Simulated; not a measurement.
# C2H8AlB: molecular dynamics (part 1 of 2)

- system: C2H8AlB
- method: RKS BLYP-d3bj/6-31G*

The geometry comes from this level: PBE0-D4/def2-TZVP.

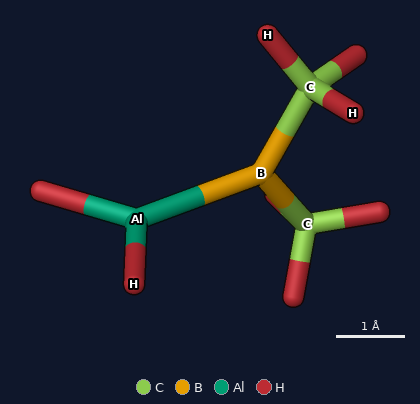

**Figure 1.** The starting structure (stick view, seen at a tilt). Sticks mark near contacts.

### Input
```yaml
crystal:
  periodic: [false, false, false]
  atoms:
    - {symbol: C, position_ang: [0.094320, 1.395250, -0.728701]}
    - {symbol: B, position_ang: [0.022795, 0.015752, 0.012539]}
    - {symbol: C, position_ang: [0.897836, -0.160291, 1.301234]}
    - {symbol: Al, position_ang: [-1.224930, -1.569082, -0.709760]}
    - {symbol: H, position_ang: [-0.095685, 1.386460, -1.804228]}
    - {symbol: H, position_ang: [-0.730458, 1.979071, -0.285544]}
    - {symbol: H, position_ang: [1.008444, 1.963673, -0.525361]}
    - {symbol: H, position_ang: [1.840232, -0.594722, 0.926209]}
    - {symbol: H, position_ang: [0.529678, -0.860656, 2.054147]}
    - {symbol: H, position_ang: [1.173097, 0.783033, 1.785436]}
    - {symbol: H, position_ang: [-2.770890, -1.678347, -0.317298]}
    - {symbol: H, position_ang: [-0.667538, -2.715343, -1.674773]}
basis:
  gaussian: {orbitals: "6-31G*"}
hamiltonian: {xc: {name: BLYP}, dispersion: d3bj}
md: {timestep: 1 fs, n_steps: 20, ensemble: nve, temperature: 300, initial_velocities: maxwell_boltzmann, seed: 264}
```

Run on 2 threads of Arm Neoverse V1, 23 GiB of memory available, shared host.

Run as:
```bash
dft run in.yaml --threads 2 --pin off --events-out ev --progress --plain --max-ram 4352MiB
```

### The program's output
```
Functional definition: BLYP
  name "BLYP"
  cite "Becke, Phys. Rev. A 38, 3098 (1988) doi:10.1103/PhysRevA.38.3098"
  cite "Lee, Yang & Parr, Phys. Rev. B 37, 785 (1988) doi:10.1103/PhysRevB.37.785"
  parameter beta = 0.0042
  parameter a = 0.04918
  parameter b = 0.132
  parameter c = 0.2533
  parameter d = 0.349
  exchange = b88_x(beta = beta)
  correlation = lyp_c(a = a, b = b, c = c, d = d)
1039 factors; their error is unknown
mean field evaluation 1: about -9462.8448 eV, gradient 6.8e1 eV
mean field evaluation 2: about -9428.6614 eV, gradient 1.2e2 eV
mean field evaluation 4: about -9474.0339 eV, gradient 8.5e0 eV
mean field evaluation 8: about -9474.2215 eV, gradient 2.7e-1 eV
mean field evaluation 16: about -9474.2216 eV, gradient 6.5e-5 eV
mean field -9474.22161352 eV, -348.1712224386 hartree, gradient 6.5e-5 eV, S^2 0.000000; 0 other end points of the search recorded, 0 dependent functions left out
the calculation of the forces begins
reference -9474.22198176 eV, -348.1712359713 hartree; 19, 19 occupied and 61, 61 virtual orbitals, 1039 factors
md step     0: t =     0.00 fs  T =   300.0 K  F+E_penalty+E_count = -9474.66612614 eV  E_kin = 0.387780 eV  conserved = -9474.27834614 eV  (26 SCF iters)
these checks for a lower state are left out or cut short: starts, cluster_reference, orbital_swaps, neighbouring_geometries, increment
1039 factors; their error is unknown
mean field -9474.17366606 eV, -348.1694604021 hartree, gradient 8.2e-6 eV, S^2 0.000000; 0 other end points of the search recorded, 0 dependent functions left out
[... from here on the field's lines of each further geometry are left out, up to the last ...]
md step     1: t =     1.00 fs  T =   265.3 K  F+E_penalty+E_count = -9474.61793638 eV  E_kin = 0.342984 eV  conserved = -9474.27495245 eV  (29 SCF iters, 3 dispersion substeps)
md step     2: t =     2.00 fs  T =   209.5 K  F+E_penalty+E_count = -9474.54061869 eV  E_kin = 0.270774 eV  conserved = -9474.26984474 eV  (29 SCF iters, 3 dispersion substeps)
md step     3: t =     3.00 fs  T =   184.0 K  F+E_penalty+E_count = -9474.50762318 eV  E_kin = 0.237788 eV  conserved = -9474.26983473 eV  (29 SCF iters, 3 dispersion substeps)
md step     4: t =     4.00 fs  T =   191.9 K  F+E_penalty+E_count = -9474.52133473 eV  E_kin = 0.248000 eV  conserved = -9474.27333446 eV  (29 SCF iters, 3 dispersion substeps)
md step     5: t =     5.00 fs  T =   198.4 K  F+E_penalty+E_count = -9474.53135390 eV  E_kin = 0.256513 eV  conserved = -9474.27484051 eV  (28 SCF iters, 3 dispersion substeps)
md step     6: t =     6.00 fs  T =   183.8 K  F+E_penalty+E_count = -9474.51138065 eV  E_kin = 0.237577 eV  conserved = -9474.27380383 eV  (29 SCF iters, 3 dispersion substeps)
md step     7: t =     7.00 fs  T =   157.1 K  F+E_penalty+E_count = -9474.47486783 eV  E_kin = 0.203064 eV  conserved = -9474.27180388 eV  (29 SCF iters, 3 dispersion substeps)
md step     8: t =     8.00 fs  T =   142.0 K  F+E_penalty+E_count = -9474.45349594 eV  E_kin = 0.183584 eV  conserved = -9474.26991218 eV  (29 SCF iters, 3 dispersion substeps)
md step     9: t =     9.00 fs  T =   159.2 K  F+E_penalty+E_count = -9474.47591679 eV  E_kin = 0.205723 eV  conserved = -9474.27019348 eV  (29 SCF iters, 3 dispersion substeps)
md step    10: t =    10.00 fs  T =   202.9 K  F+E_penalty+E_count = -9474.53602424 eV  E_kin = 0.262256 eV  conserved = -9474.27376868 eV  (29 SCF iters, 3 dispersion substeps)
md step    11: t =    11.00 fs  T =   234.9 K  F+E_penalty+E_count = -9474.58082566 eV  E_kin = 0.303653 eV  conserved = -9474.27717285 eV  (29 SCF iters, 3 dispersion substeps)
md step    12: t =    12.00 fs  T =   221.0 K  F+E_penalty+E_count = -9474.56177188 eV  E_kin = 0.285686 eV  conserved = -9474.27608624 eV  (28 SCF iters, 3 dispersion substeps)
md step    13: t =    13.00 fs  T =   174.0 K  F+E_penalty+E_count = -9474.49630098 eV  E_kin = 0.224882 eV  conserved = -9474.27141868 eV  (29 SCF iters, 3 dispersion substeps)
md step    14: t =    14.00 fs  T =   141.5 K  F+E_penalty+E_count = -9474.45214132 eV  E_kin = 0.182873 eV  conserved = -9474.26926851 eV  (29 SCF iters, 3 dispersion substeps)
md step    15: t =    15.00 fs  T =   146.0 K  F+E_penalty+E_count = -9474.46076472 eV  E_kin = 0.188758 eV  conserved = -9474.27200665 eV  (29 SCF iters, 3 dispersion substeps)
md step    16: t =    16.00 fs  T =   162.1 K  F+E_penalty+E_count = -9474.48428700 eV  E_kin = 0.209552 eV  conserved = -9474.27473491 eV  (29 SCF iters, 3 dispersion substeps)
md step    17: t =    17.00 fs  T =   159.4 K  F+E_penalty+E_count = -9474.48056674 eV  E_kin = 0.205996 eV  conserved = -9474.27457121 eV  (29 SCF iters, 3 dispersion substeps)
md step    18: t =    18.00 fs  T =   136.3 K  F+E_penalty+E_count = -9474.44886113 eV  E_kin = 0.176125 eV  conserved = -9474.27273661 eV  (29 SCF iters, 3 dispersion substeps)
md step    19: t =    19.00 fs  T =   113.4 K  F+E_penalty+E_count = -9474.41714416 eV  E_kin = 0.146560 eV  conserved = -9474.27058440 eV  (28 SCF iters, 3 dispersion substeps)
the calculation of the forces begins
reference -9473.99230014 eV, -348.1627953274 hartree; 19, 19 occupied and 61, 61 virtual orbitals, 1039 factors
1039 factors; their error is unknown
mean field evaluation 192: about -9473.9919 eV, gradient 1.8e-3 eV
mean field -9473.99192469 eV, -348.1627815300 hartree, gradient 1.3e-5 eV, S^2 0.000000; 1 other end points of the search recorded, 0 dependent functions left out
the calculation of the forces begins
reference -9473.99230014 eV, -348.1627953274 hartree; 19, 19 occupied and 61, 61 virtual orbitals, 1039 factors
md step    20: t =    20.00 fs  T =   115.5 K  F+E_penalty+E_count = -9474.41902373 eV  E_kin = 0.149352 eV  conserved = -9474.26967149 eV  (28 SCF iters, 3 dispersion substeps)
```

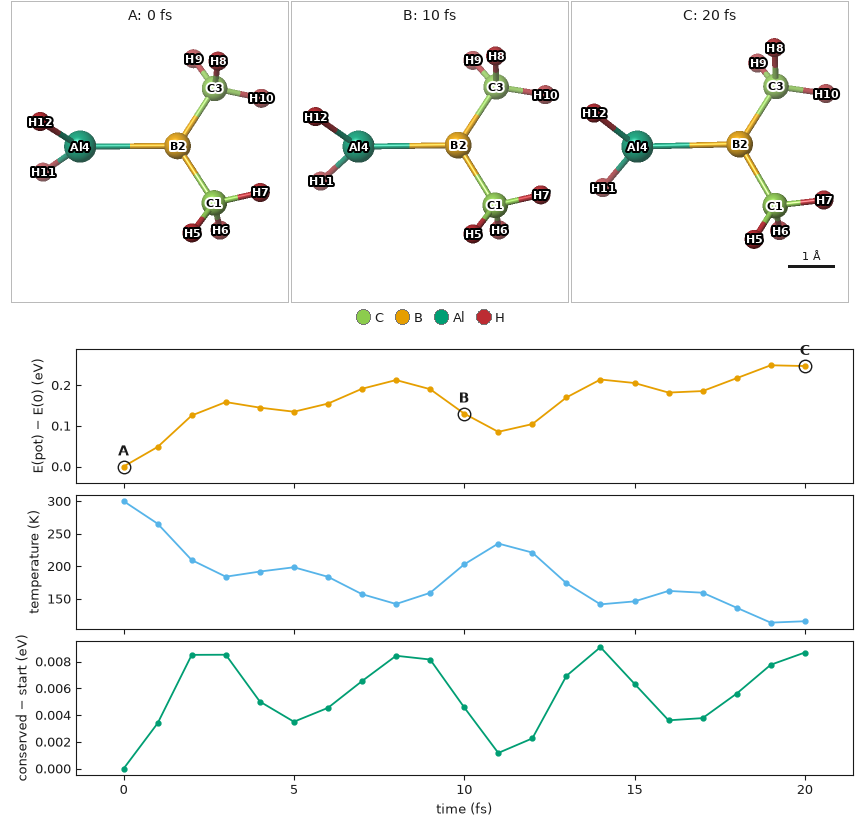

**Figure 2.** Frames of the molecular dynamics (ball-and-stick, seen at a tilt) above the curves, on which the letters mark them. The trajectory kept here has 21 frames over 20 fs. The temperature starts at 300 K, ranges from 113 to 300 K and averages 164 K over the second half. The potential energy ends 0.247 eV above its first value. The conserved quantity stays within 0.0091 eV. After an unweighted best fit of the last frame on the first, the root-mean-square displacement is 0.19 Å, and H11 has moved furthest (0.32 Å).

```
Total energy: -9474.41939918 eV, -348.1784909276 hartree
Atom 0 at     0.063716     1.459535    -0.741415 Å, force     0.907306    -0.533269     0.571122 eV/Å
Atom 1 at     0.114393     0.023955    -0.003340 Å, force    -0.607590     0.108374    -0.329800 eV/Å
Atom 2 at     0.945105    -0.160106     1.337182 Å, force     1.365933    -0.109633     0.817595 eV/Å
Atom 3 at    -1.256675    -1.611201    -0.726642 Å, force     0.405988     0.885434     0.256900 eV/Å
Atom 4 at    -0.209426     1.533277    -1.789601 Å, force     0.176520    -0.271876    -0.659575 eV/Å
Atom 5 at    -0.755082     1.979870    -0.275724 Å, force    -1.141067     0.336384     0.805385 eV/Å
Atom 6 at     0.900837     2.150909    -0.511344 Å, force     0.224322    -0.289718    -0.219137 eV/Å
Atom 7 at     1.893702    -0.824604     1.137463 Å, force    -1.262174     1.007441     0.113163 eV/Å
Atom 8 at     0.437521    -0.709431     2.165321 Å, force    -0.101307    -0.085725    -0.451957 eV/Å
Atom 9 at     1.304619     0.792637     1.856928 Å, force    -0.094483    -0.670926    -0.790365 eV/Å
Atom 10 at    -2.855439    -1.479003    -0.610552 Å, force    -0.037291     0.018340     0.074621 eV/Å
Atom 11 at    -0.760995    -2.909248    -1.468561 Å, force     0.163841    -0.394826    -0.187951 eV/Å
Dipole moment:     0.179069     0.216238     0.148765 e Å
```

### Trajectory as extended XYZ (Å, eV, eV/Å), 21 frames, from step=0 to step=20
```
12
Properties=species:S:1:pos:R:3:forces:R:3 step=0 time_fs=0.0 energy=-9474.66613 temperature=300.0
C     0.0943    1.3953   -0.7287   -0.0056  -0.0541  -0.0194
B     0.0228    0.0158    0.0125   -0.1839  -0.2319  -0.1063
C     0.8978   -0.1603    1.3012   -0.0525  -0.0203  -0.0144
Al   -1.2249   -1.5691   -0.7098    0.0816   0.1027   0.0482
H    -0.0957    1.3865   -1.8042   -0.0489   0.0233  -0.3563
H    -0.7305    1.9791   -0.2855   -0.2409   0.1921   0.1201
H     1.0084    1.9637   -0.5254    0.2944   0.1996   0.0476
H     1.8402   -0.5947    0.9262    0.2904  -0.1297  -0.0914
H     0.5297   -0.8607    2.0541   -0.1039  -0.2175   0.2679
H     1.1731    0.7830    1.7854    0.0957   0.2963   0.1779
H    -2.7709   -1.6783   -0.3173   -0.1644  -0.0295   0.0271
H    -0.6675   -2.7153   -1.6748    0.0381  -0.1310  -0.1008
12
Properties=species:S:1:pos:R:3:forces:R:3 step=1 time_fs=1.0 energy=-9474.61794 temperature=265.3
C     0.0916    1.4010   -0.7280   -0.4709   0.0806  -0.1154
B     0.0296    0.0155    0.0067   -0.1835  -0.2093   0.1082
C     0.9030   -0.1589    1.3098   -1.0207  -0.1152  -0.4574
Al   -1.2269   -1.5720   -0.7106   -0.0076   0.2783   0.1630
H    -0.0835    1.3841   -1.8159   -0.1317   0.0719  -0.0234
H    -0.7572    1.9830   -0.2658    0.3520  -0.1355  -0.2435
H     1.0127    1.9594   -0.5392    0.2800   0.3003   0.1573
H     1.8156   -0.5881    0.9394    1.1300  -0.5872  -0.4253
H     0.5186   -0.8653    2.0417   -0.1261  -0.2202   0.4619
H     1.1906    0.7710    1.7677    0.1661   0.8387   0.5701
H    -2.7832   -1.6709   -0.3358   -0.0994  -0.0155   0.0253
H    -0.6762   -2.7139   -1.6581    0.1118  -0.2867  -0.2209
12
Properties=species:S:1:pos:R:3:forces:R:3 step=2 time_fs=2.0 energy=-9474.54062 temperature=209.5
C     0.0886    1.4067   -0.7273   -0.6858   0.1761  -0.2429
B     0.0362    0.0152    0.0009   -0.1783  -0.1711   0.3030
C     0.9074   -0.1577    1.3180   -1.6582  -0.1808  -0.7304
Al   -1.2289   -1.5748   -0.7115   -0.0992   0.4229   0.2546
H    -0.0726    1.3824   -1.8278   -0.2074   0.1183   0.3003
H    -0.7806    1.9857   -0.2483    0.7982  -0.3525  -0.5260
H     1.0196    1.9580   -0.5516    0.1509   0.3201   0.2333
H     1.8017   -0.5871    0.9485    1.6359  -0.8954  -0.6303
H     0.5062   -0.8720    2.0336   -0.0825  -0.1169   0.5320
H     1.2097    0.7669    1.7555    0.1751   1.0949   0.8000
H    -2.7965   -1.6635   -0.3541   -0.0200  -0.0014   0.0212
H    -0.6839   -2.7152   -1.6435    0.1714  -0.4142  -0.3147
12
Properties=species:S:1:pos:R:3:forces:R:3 step=3 time_fs=3.0 energy=-9474.50762 temperature=184.0
C     0.0849    1.4127   -0.7268   -0.6176   0.2016  -0.3524
B     0.0426    0.0146   -0.0046   -0.1637  -0.1226   0.4706
C     0.9104   -0.1566    1.3256   -1.5982  -0.2034  -0.9098
Al   -1.2309   -1.5775   -0.7122   -0.1721   0.5137   0.3040
H    -0.0637    1.3819   -1.8368   -0.2779   0.1562   0.5269
H    -0.7963    1.9850   -0.2359    1.0345  -0.4308  -0.6887
H     1.0279    1.9597   -0.5617   -0.0640   0.2701   0.2779
H     1.8035   -0.5947    0.9516    1.4951  -0.8788  -0.5659
H     0.4931   -0.8798    2.0306    0.0247   0.0705   0.4904
H     1.2305    0.7733    1.7509    0.0696   0.9012   0.7946
H    -2.8099   -1.6562   -0.3722    0.0636   0.0117   0.0169
H    -0.6898   -2.7205   -1.6319    0.2059  -0.4895  -0.3644
12
Properties=species:S:1:pos:R:3:forces:R:3 step=4 time_fs=4.0 energy=-9474.52133 temperature=191.9
C     0.0808    1.4187   -0.7267   -0.3174   0.1336  -0.4161
B     0.0489    0.0139   -0.0097   -0.1393  -0.0687   0.6090
C     0.9122   -0.1556    1.3325   -0.9280  -0.1968  -1.0558
Al   -1.2329   -1.5800   -0.7128   -0.2098   0.5363   0.2998
H    -0.0574    1.3829   -1.8407   -0.3409   0.1805   0.6086
H    -0.8021    1.9801   -0.2300    1.0453  -0.3729  -0.7188
H     1.0356    1.9640   -0.5692   -0.3005   0.1841   0.2998
H     1.8196   -0.6107    0.9493    0.8067  -0.5613  -0.2654
H     0.4803   -0.8870    2.0324    0.1669   0.2870   0.3814
H     1.2519    0.7884    1.7540   -0.1332   0.3521   0.6029
H    -2.8228   -1.6488   -0.3901    0.1418   0.0229   0.0141
H    -0.6939   -2.7304   -1.6238    0.2084  -0.4968  -0.3595
12
Properties=species:S:1:pos:R:3:forces:R:3 step=5 time_fs=5.0 energy=-9474.53135 temperature=198.4
C     0.0764    1.4249   -0.7268    0.1506  -0.0531  -0.4354
B     0.0551    0.0132   -0.0143   -0.1111  -0.0132   0.7186
C     0.9132   -0.1548    1.3385   -0.0751  -0.1740  -1.1645
Al   -1.2351   -1.5823   -0.7133   -0.2038   0.4901   0.2424
H    -0.0544    1.3856   -1.8389   -0.3920   0.1885   0.5316
H    -0.7980    1.9717   -0.2311    0.8245  -0.1860  -0.6091
H     1.0405    1.9700   -0.5738   -0.4908   0.0994   0.3069
H     1.8435   -0.6320    0.9444   -0.0337  -0.1313   0.1033
H     0.4690   -0.8914    2.0378    0.3044   0.4737   0.2538
H     1.2721    0.8068    1.7628   -0.3585  -0.2918   0.3396
H    -2.8342   -1.6411   -0.4079    0.2063   0.0317   0.0140
H    -0.6959   -2.7451   -1.6191    0.1790  -0.4342  -0.3013
```

The run behind this (12 atoms in its input) took 34 s on 2 threads of Arm Neoverse V1. The machine was shared, so the time is rough. The program was a development build.
